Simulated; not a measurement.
# Single-point calculation of K3Br3 (charge −1)

- system: K3Br3, charge −1, multiplicity 4
- method: UKS rPW86-PBE-d3bjatm/def2-TZVP

The geometry comes from this level: PBE-D4/def2-SVPD.

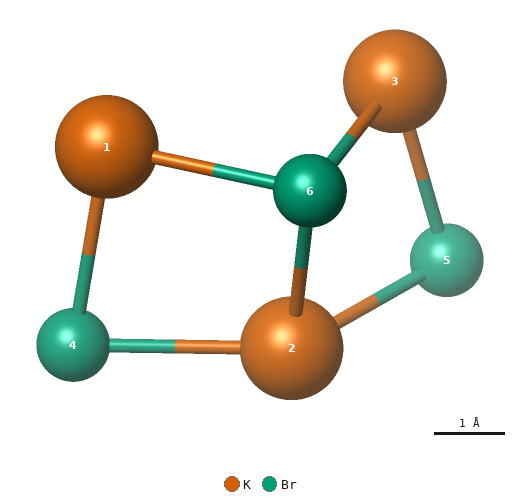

Fig. 1: The input geometry (ball-and-stick view, seen at a tilt; atoms are numbered from 1 in the order of the input). Sticks mark near contacts. Bond lengths as drawn: Br–K 3.14 to 3.23 Å.

Input file:
```yaml
crystal:
  periodic: [false, false, false]
  atoms:
    - {symbol: K, position_ang: [1.908375, 1.488660, -1.436885]}
    - {symbol: K, position_ang: [-1.746156, -0.051942, -0.283789]}
    - {symbol: K, position_ang: [1.437310, -1.355141, 2.008247]}
    - {symbol: Br, position_ang: [-0.726347, 0.997946, -3.071958]}
    - {symbol: Br, position_ang: [-1.337922, -2.687005, 1.391717]}
    - {symbol: Br, position_ang: [0.464740, 1.607492, 1.392668]}
basis:
  gaussian: {orbitals: def2-TZVP}
total_charge: -1
magnetization: {spin_polarized: true, initial_magnetization: 3}
hamiltonian: {xc: {name: rPW86-PBE}, dispersion: d3bjatm}
scf: {omitted_lower_state_checks: [starts]}
```

Launch command:
```bash
dft run in.yaml --threads 4 --pin off --events-out ev --progress --plain --max-ram 4787MiB
```

The program's output:
```
Functional definition: rPW86-PBE
  name "rPW86-PBE"
  cite "Murray, Lee & Langreth, J. Chem. Theory Comput. 5, 2754 (2009) doi:10.1021/ct900365q"
  cite "Perdew, Burke & Ernzerhof, Phys. Rev. Lett. 77, 3865 (1996) doi:10.1103/PhysRevLett.77.3865"
  parent pbe
  exchange = rpw86_x
  correlation = pbe_c
these checks for a lower state are left out or cut short: starts
2103 factors; their error is unknown
mean field evaluation 1: about -259221.7623 eV, gradient 2.0e1 eV
mean field evaluation 2: about -259214.0005 eV, gradient 3.2e1 eV
mean field evaluation 4: about -259220.0251 eV, gradient 1.3e1 eV
mean field evaluation 8: about -259222.6729 eV, gradient 7.1e-2 eV
mean field evaluation 16: about -259222.6731 eV, gradient 1.1e-5 eV
mean field -259222.67305126 eV, -9526.2575271953 hartree, gradient 1.8e-6 eV, S^2 3.751171; 0 other end points of the search recorded, 0 dependent functions left out
reference -259222.67317139 eV, -9526.2575316100 hartree; 83, 80 occupied and 160, 163 virtual orbitals, 2103 factors
Total energy: -259222.92809752 eV, -9526.2668999726 hartree
Checks for a lower state left out: starts
```

Key numbers:

```json
{"quantity": "outcome", "value": "converged"}
{"quantity": "total energy", "value": "−259222.9281 eV"}
{"quantity": "mean-field energy", "value": "−259222.6732 eV"}
{"quantity": "dispersion energy", "value": "−0.2549 eV"}
{"quantity": "⟨S²⟩", "value": "3.751"}
{"quantity": "SCF solution under orbital rotations", "value": "stable"}
{"quantity": "hardware", "value": "4 threads of Arm Neoverse V2, 23 GiB of memory available, shared host"}
{"quantity": "wall time", "value": "2.2 min (CPU time 8.5 min)"}
{"quantity": "peak memory", "value": "1.5 GiB"}
```
